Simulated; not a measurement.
# Single-point calculation, with input and output: Al16O25 (charge −1) (part 1 of 2)

- system: Al16O25 (defect cell, 41 atoms in the cell, total charge −1)
- method: DFT, PBEsol, plane waves, PAW, spin-polarised

The structure derives from a Materials Project entry. Figures and captions count atoms from 1; the log counts them from 0 in places.

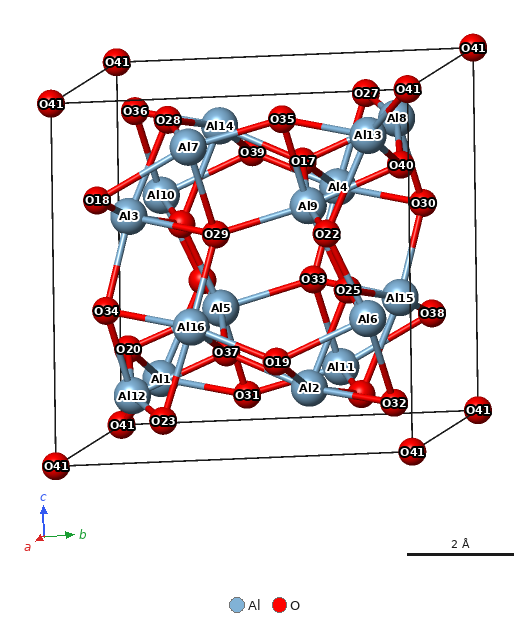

**Figure 1.** The structure (ball-and-stick view of the cell of the calculation, seen slightly off an axis; atoms are numbered from 1 in the order of the input). An atom can appear more than once, as a periodic image.

## The input
```yaml
crystal:
  lattice:
    - [-4.7738611784, -2.7561900364, 4.3382851459]
    - [4.7738611784, -2.7561900364, 4.3382851459]
    - [0.0, 5.5123800729, 4.3382851459]
  atoms:
    - { symbol: Al, position: [0.1379730815, 0.1379730815, 0.1379730815], spin: 0.111 }
    - { symbol: Al, position: [0.6428665977, 0.6475327531, 0.1486841533] }
    - { symbol: Al, position: [0.6475327531, 0.1486841533, 0.6428665977] }
    - { symbol: Al, position: [0.1486841533, 0.6428665977, 0.6475327531] }
    - { symbol: Al, position: [0.3471833153, 0.3471833153, 0.3471833153] }
    - { symbol: Al, position: [0.8487848904, 0.8518691049, 0.3556120834] }
    - { symbol: Al, position: [0.8518691049, 0.3556120834, 0.8487848904] }
    - { symbol: Al, position: [0.3556120834, 0.8487848904, 0.8518691049] }
    - { symbol: Al, position: [0.6528166847, 0.6528166847, 0.6528166847] }
    - { symbol: Al, position: [0.1512151096, 0.1481308951, 0.6443879166] }
    - { symbol: Al, position: [0.1481308951, 0.6443879166, 0.1512151096] }
    - { symbol: Al, position: [0.6443879166, 0.1512151096, 0.1481308951] }
    - { symbol: Al, position: [0.8620269185, 0.8620269185, 0.8620269185], spin: 0.111 }
    - { symbol: Al, position: [0.3571334023, 0.3524672469, 0.8513158467] }
    - { symbol: Al, position: [0.3524672469, 0.8513158467, 0.3571334023] }
    - { symbol: Al, position: [0.8513158467, 0.3571334023, 0.3524672469] }
    - { symbol: O, position: [0.4102453385, 0.5940497054, 0.7492208486] }
    - { symbol: O, position: [0.8981947322, 0.106649576, 0.7171126959], spin: 0.111 }
    - { symbol: O, position: [0.9000626694, 0.6043138432, 0.252831983] }
    - { symbol: O, position: [0.3994653383, 0.0956951312, 0.2501790062] }
    - { symbol: O, position: [0.4059502946, 0.2507791514, 0.5897546615] }
    - { symbol: O, position: [0.9043048688, 0.7498209938, 0.6005346617] }
    - { symbol: O, position: [0.893350424, 0.2828873041, 0.1018052678], spin: 0.111 }
    - { symbol: O, position: [0.3956861568, 0.747168017, 0.0999373306] }
    - { symbol: O, position: [0.5940497054, 0.7492208486, 0.4102453385] }
    - { symbol: O, position: [0.0956951312, 0.2501790062, 0.3994653383] }
    - { symbol: O, position: [0.106649576, 0.7171126959, 0.8981947322], spin: 0.111 }
    - { symbol: O, position: [0.6043138432, 0.252831983, 0.9000626694] }
    - { symbol: O, position: [0.7492208486, 0.4102453385, 0.5940497054] }
    - { symbol: O, position: [0.252831983, 0.9000626694, 0.6043138432] }
    - { symbol: O, position: [0.2501790062, 0.3994653383, 0.0956951312] }
    - { symbol: O, position: [0.7171126959, 0.8981947322, 0.106649576], spin: 0.111 }
    - { symbol: O, position: [0.2507791514, 0.5897546615, 0.4059502946] }
    - { symbol: O, position: [0.747168017, 0.0999373306, 0.3956861568] }
    - { symbol: O, position: [0.7498209938, 0.6005346617, 0.9043048688] }
    - { symbol: O, position: [0.2828873041, 0.1018052678, 0.893350424], spin: 0.111 }
    - { symbol: O, position: [0.5897546615, 0.4059502946, 0.2507791514] }
    - { symbol: O, position: [0.1018052678, 0.893350424, 0.2828873041], spin: 0.111 }
    - { symbol: O, position: [0.0999373306, 0.3956861568, 0.747168017] }
    - { symbol: O, position: [0.6005346617, 0.9043048688, 0.7498209938] }
    - { symbol: O, position: [0.0, 0.0, 0.0], spin: 0.111 }
  host:
    lattice:
      - [2.3869305892, 1.3780950182, 4.3382851459]
      - [-2.3869305892, 1.3780950182, 4.3382851459]
      - [0.0, -2.7561900364, 4.3382851459]
    atoms:
      - { symbol: Al, position: [0.1479209717, 0.1479209717, 0.1479209717] }
      - { symbol: Al, position: [0.3520790283, 0.3520790283, 0.3520790283] }
      - { symbol: Al, position: [0.6479209717, 0.6479209717, 0.6479209717] }
      - { symbol: Al, position: [0.8520790283, 0.8520790283, 0.8520790283] }
      - { symbol: O, position: [0.9441401458, 0.5558598542, 0.25] }
      - { symbol: O, position: [0.4441401458, 0.75, 0.0558598542] }
      - { symbol: O, position: [0.5558598542, 0.25, 0.9441401458] }
      - { symbol: O, position: [0.25, 0.9441401458, 0.5558598542] }
      - { symbol: O, position: [0.75, 0.0558598542, 0.4441401458] }
      - { symbol: O, position: [0.0558598542, 0.4441401458, 0.75] }
total_charge: -1
basis:
  ecutwfc: "25.7 Ry"
  xc_grid: 2
kpoints:
  mp_grid: { grid: [2, 2, 2], shift: [0.5, 0.5, 0.5] }
hamiltonian:
  xc: pbesol
scf:
  occupations: { method: gaussian, width: 0.01 }
output:
  forces: true
  eigenvalues: true
magnetization:
  spin_polarized: true
accuracy: medium
```

Command:
```bash
dft run input.yaml --threads 4 --pin off --max-ram 10240MiB --backend cpu --events-out ev --progress --plain --runs-dir out
```

## The program's output
```
Warning: basis.ecutwfc = 349.6663132609458 eV is below the records' recommended 420 eV, and the density's cutoff is lower with it unless basis.ecutrho_ratio is high enough to keep the records' density cutoff: compare with a run at a higher cutoff
Engine: dft, x86_64-unknown-linux-gnu
Pseudopotentials: kind: paw
Pseudopotential: Al, paw, valence charge 3, recommended cutoff 420 eV (normal), Al.paw
Pseudopotential: O, paw, valence charge 6, recommended cutoff 420 eV (normal), O.paw
Functional definition: PBEsol
  exchange = pbesol_x
  correlation = pbesol_c
Crystal: 41 atoms, lattice volume = 342.490 Å³
Basis set: ecut = 349.6663132609458 eV, 5113 PW (Γ), exchange–correlation on 90×90×90 points (8 copies of the dense FFT grid, shifted against one another)
Bands: 141, of which v1, the nominal top of the filled ones, is band 100 counted from 1 (99 counted from 0)
Symmetry: 6 space group operations
Space group: R-3 (ITA 148), of the structure as read, at distance tolerance 7.0e-5 Å
Magnetic group: BNS 148.17 (UNI 1247), of the structure as read, at distance tolerance 7.0e-5 Å
k-points: 2 of 8
Non-local potential: Al, projectors of the file, l = 0: 2, l = 1: 2, l = 2: 1
Non-local potential: O, projectors of the file, l = 0: 2, l = 1: 2, l = 2: 1
PAW form: soft (Blöchl's): semilocal exchange-correlation on the pseudo side does not see the compensation charge
PAW frozen core: Al, regenerated for the run's functional, and the local potential with it (the file was generated under x = pbe(κ = 0.804, μ = 0.2195149727645171), c = pbe(β = 0.06672455060314922))
PAW frozen core: O, regenerated for the run's functional, and the local potential with it (the file was generated under x = pbe(κ = 0.804, μ = 0.2195149727645171), c = pbe(β = 0.06672455060314922))
PAW one-centre angular grid: Al, 110 points (default); XC on 64 Gauss nodes
PAW one-centre angular grid: O, 110 points (default); XC on 64 Gauss nodes
Initial density: superposition of atomic densities (chi_scale 0.1, normalization cell, long waves kept (reshape's long-wave potential 0.07 eV rms))
Starting moments: Σ|m| = 0.999 μB on 9 of 41 sites
Initial wavefunctions: pseudopotential atomic-orbital guess
Functional: x = pbesol(κ = 0.804, μ = 0.12345679012345678), c = pbesol(β = 0.046)
SCF iter   1: F=—  HF=-22467.463965 eV  |F-HF|=—  |Δ(HF+E_count)|=         —  Δρ=5.48e-2 (↑5.48e-2 ↓5.45e-2)  dr2=3.86e1  dr2_m=3.67e-1  M=1.000 μB ∫|m|=1.042 μB  β_m=0.30  ethr=3.10e-3  ⟨swp⟩=6.5  Hψ=2505  notcnv=0  defer=57
preconditioner: auto → Resta (q_TF=auto, 2.492 Å⁻¹)  ε∞=3.4  [insulator: Δε(μ)=0.013 eV  Ē_g=18.109 eV  σ=0.010 eV  W_gap=0.53  n_scr=86 (ndim 8)  ℏωp=28.3 eV  f_vac=0.000  D(μ)=85.42/eV (n_scr^D=1766)  ε∞_Penn≈3.4]
spin=Collinear: Resta preconditioning applied to the charge; magnetization (m = ρ↑ − ρ↓) channel mixes plain (no charge-response kernel on spin).
SCF iter   2: F=—  HF=-22458.970406 eV  |F-HF|=—  |Δ(HF+E_count)|=    8.49e0  Δρ=2.94e-2 (↑2.94e-2 ↓2.89e-2)  dr2=1.04e1  dr2_m=1.75e-1  M=1.000 μB ∫|m|=1.038 μB  β_m=0.30  ethr=3.10e-3  ⟨swp⟩=2.0  Hψ=1010  notcnv=0  defer=142
SCF iter   3: F=—  HF=-22456.243626 eV  |F-HF|=—  |Δ(HF+E_count)|=    2.73e0  Δρ=1.65e-2 (↑1.64e-2 ↓1.65e-2)  dr2=1.39e0  dr2_m=8.77e-2  M=1.000 μB ∫|m|=1.039 μB  β_m=0.30  ethr=3.10e-3  ⟨swp⟩=2.8  Hψ=835  notcnv=0  defer=142
SCF iter   4: F=—  HF=-22455.927459 eV  |F-HF|=—  |Δ(HF+E_count)|=   3.16e-1  Δρ=5.26e-3 (↑3.78e-3 ↓5.26e-3)  dr2=2.90e-2  dr2_m=5.54e-2  M=1.000 μB ∫|m|=1.044 μB  β_m=0.30  ethr=6.99e-4  ⟨swp⟩=2.0  Hψ=674  notcnv=0  defer=142
SCF iter   5: F=—  HF=-22455.941302 eV  |F-HF|=—  |Δ(HF+E_count)|=   1.38e-2  Δρ=3.49e-3 (↑3.14e-3 ↓3.49e-3)  dr2=6.15e-3  dr2_m=3.10e-2  M=1.000 μB ∫|m|=1.048 μB  β_m=0.30  ethr=1.46e-5  ⟨swp⟩=2.5  Hψ=762  notcnv=0  defer=142
SCF iter   6: F=—  HF=-22455.949763 eV  |F-HF|=—  |Δ(HF+E_count)|=   8.46e-3  Δρ=2.53e-3 (↑2.53e-3 ↓2.36e-3)  dr2=1.69e-3  dr2_m=1.77e-2  M=1.000 μB ∫|m|=1.051 μB  β_m=0.30  ethr=3.09e-6  ⟨swp⟩=2.0  Hψ=786  notcnv=0  defer=142
SCF iter   7: F=—  HF=-22455.954688 eV  |F-HF|=—  |Δ(HF+E_count)|=   4.93e-3  Δρ=1.83e-3 (↑1.83e-3 ↓1.80e-3)  dr2=1.16e-4  dr2_m=1.03e-2  M=1.000 μB ∫|m|=1.054 μB  β_m=0.30  ethr=8.49e-7  ⟨swp⟩=2.0  Hψ=815  notcnv=0  defer=142
Mixer restart at iter 7: flushing history
spin-set hold released at iteration 7 (site moments contracting): the magnetisation degrees of freedom join the quasi-Newton model from the next iteration; the mixer history was flushed
SCF iter   8: F=—  HF=-22455.956829 eV  |F-HF|=—  |Δ(HF+E_count)|=   2.14e-3  Δρ=1.41e-3 (↑1.38e-3 ↓1.41e-3)  dr2=9.29e-5  dr2_m=6.05e-3  M=1.000 μB ∫|m|=1.057 μB  β_m=0.65  ethr=5.82e-8  ⟨swp⟩=2.8  Hψ=828  notcnv=0  defer=142
SCF iter   9: F=—  HF=-22455.959615 eV  |F-HF|=—  |Δ(HF+E_count)|=   2.79e-3  Δρ=1.42e-4 (↑1.42e-4 ↓9.86e-5)  dr2=9.38e-5  dr2_m=1.06e-5  M=1.000 μB ∫|m|=1.066 μB  β_m=0.58  ethr=4.67e-8  ⟨swp⟩=3.0  Hψ=1290  notcnv=0  defer=142
SCF iter  10: F=—  HF=-22455.959902 eV  |F-HF|=—  |Δ(HF+E_count)|=   2.87e-4  Δρ=4.48e-5 (↑4.48e-5 ↓3.56e-5)  dr2=7.04e-6  dr2_m=4.26e-6  M=1.000 μB ∫|m|=1.066 μB  β_m=0.72  ethr=4.67e-8  ⟨swp⟩=2.5  Hψ=794  notcnv=0  defer=142
SCF iter  11: F=—  HF=-22455.959904 eV  |F-HF|=—  |Δ(HF+E_count)|=   2.39e-6  Δρ=1.91e-5 (↑1.91e-5 ↓1.18e-5)  dr2=1.28e-6  dr2_m=3.78e-7  M=1.000 μB ∫|m|=1.066 μB  β_m=0.77  ethr=3.54e-9  ⟨swp⟩=2.0  Hψ=742  notcnv=0  defer=142
SCF iter  12: F=—  HF=-22455.959904 eV  |F-HF|=—  |Δ(HF+E_count)|=   2.00e-7  Δρ=6.87e-6 (↑6.20e-6 ↓6.87e-6)  dr2=3.61e-7  dr2_m=1.24e-8  M=1.000 μB ∫|m|=1.066 μB  β_m=0.65  ethr=6.41e-10  ⟨swp⟩=2.5  Hψ=803  notcnv=0  defer=142
SCF iter  13: F=-22455.959904 eV  HF=-22455.959904 eV  |F-HF|=1.60e-9  |Δ(HF+E_count)|=   7.86e-8  Δρ=1.08e-6 (↑7.96e-7 ↓1.08e-6)  dr2=7.34e-9  dr2_m=6.25e-10  M=1.000 μB ∫|m|=1.066 μB  ethr=5.03e-11  ⟨swp⟩=13.5  Hψ=3548  notcnv=0
SCF 1 converged in 13 iterations: F = -22455.959904 eV  dr2 = 7.34e-9
  greatest PAW one-centre occupation: 0.887 electrons in one spin orbital (limit 2), on the O atom at site 40 (counted from 0), in its partial waves of l = 0
```

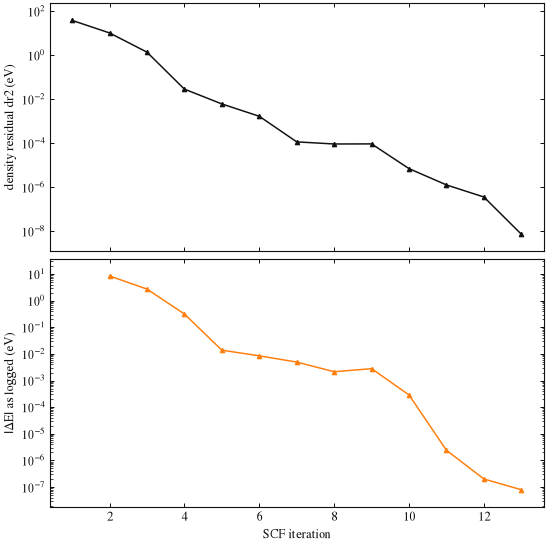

**Figure 2.** Convergence of the self-consistent field: density residual dr2 and size of the energy change against the SCF iteration. The residual falls almost steadily, with no more than small rises.

```
SCF converged after 13 iterations
Magnetization: 1.0000 μB (100.0000 up, 99.0000 down)
Absolute magnetization: 1.0666 μB (∫|ρ↑−ρ↓|, with the PAW one-centre terms)
Spin contamination: 0.0027 ħ² per cell (⟨S²⟩ above its minimum at these occupations)
Per-site moments (μB) at R_I (Å): [(-0.0019540914258972266, 0.7407261303818063), (0.00039248972804454543, 0.7604271668402609), (0.0003924897280444684, 0.7604271668402609), (0.00039248972804457226, 0.760427166840261), (9.94953774518718e-5, 0.7623222533316368), (-0.0001679762318447591, 0.7623869526308639), (-0.00016797623184463607, 0.7623869526308636), (-0.0001679762318447035, 0.7623869526308634), (9.949537745186288e-5, 0.7623222533316371), (-0.0001679762318447965, 0.7623869526308634), (-0.00016797623184475752, 0.762386952630864), (-0.00016797623184476828, 0.7623869526308638), (-0.001954091425897128, 0.7407261303818062), (0.000392489728044627, 0.7604271668402606), (0.0003924897280445763, 0.7604271668402607), (0.00039248972804459183, 0.7604271668402607), (0.001625222281312009, 0.7604271668402606), (0.05189691525425478, 0.7623869526308634), (0.002153053415221693, 0.7689473587217294), (0.001057504050010448, 0.7681272443790933), (0.001625222281311982, 0.7604271668402609), (0.00105750405001049, 0.7681272443790931), (0.05189691525425484, 0.7623869526308636), (0.0021530534152216503, 0.7689473587217291), (0.0016252222813119392, 0.7604271668402607), (0.001057504050010603, 0.7681272443790931), (0.051896915254254876, 0.762386952630864), (0.002153053415221718, 0.7689473587217291), (0.0016252222813120459, 0.7604271668402607), (0.0021530534152215956, 0.768947358721729), (0.0010575040500105575, 0.7681272443790932), (0.051896915254254765, 0.7623869526308638), (0.0016252222813119938, 0.760427166840261), (0.0021530534152216186, 0.768947358721729), (0.0010575040500104774, 0.7681272443790931), (0.05189691525425487, 0.7623869526308634), (0.001625222281312102, 0.7604271668402609), (0.05189691525425477, 0.7623869526308639), (0.0021530534152217383, 0.7689473587217288), (0.0010575040500104284, 0.7681272443790929), (0.5375547628347136, 0.7407261303818062)]
Free energy (F): -22455.959904 eV
Harris-Foulkes:  -22455.959904 eV  (|F-HF|=1.60e-9)
Internal energy: -22455.956049 eV  (E = F + TS)
E sigma→0 (E₀):  -22455.957977 eV
Entropy (-TS):   -0.003855 eV (-0.094 meV/atom)
Fermi energy:    10.118933 eV
--- Per-component energies (eV) ---
  E_band       = 304.133531
  E_kinetic    = 4946.640154
  E_local      = -8104.919948  (includes V_loc(G=0)·N_el)
  E_nonlocal   = 1337.830702
  E_hartree    = 2989.905182
  E_xc         = -2516.631174
  E_vxc        = -2890.600007  (∫ρ·V_xc dr)
  E_paw        = -11095.997255  (= ΣΔE_a)
  E_vpaw       = -964.709295  (= ΣTr[D̂ρ^β])
  E_aug_tail   = 0.084040  (compensation charges beyond the density's cutoff)
  E_ewald      = -10014.056171
  E_core_change = 1.188422  (= ΣΔE_core)
  E_smearing   = -0.003855  (= −TS)
  E_closure    = 0.000000  (closes the sum)
  E_deformation_potential = -18.869982  (in the stress; not in F)
  Σ components = -22455.959904   (vs F -22455.959904, Δ=0.00e0)
```

Run time: the run behind this (41 atoms in its input) needed 4 s (wall time) on 4 threads of Intel Xeon Platinum 8488C (Sapphire Rapids), with a peak memory of 1 GiB. The machine was shared, so the time is rough. The program was a development build.
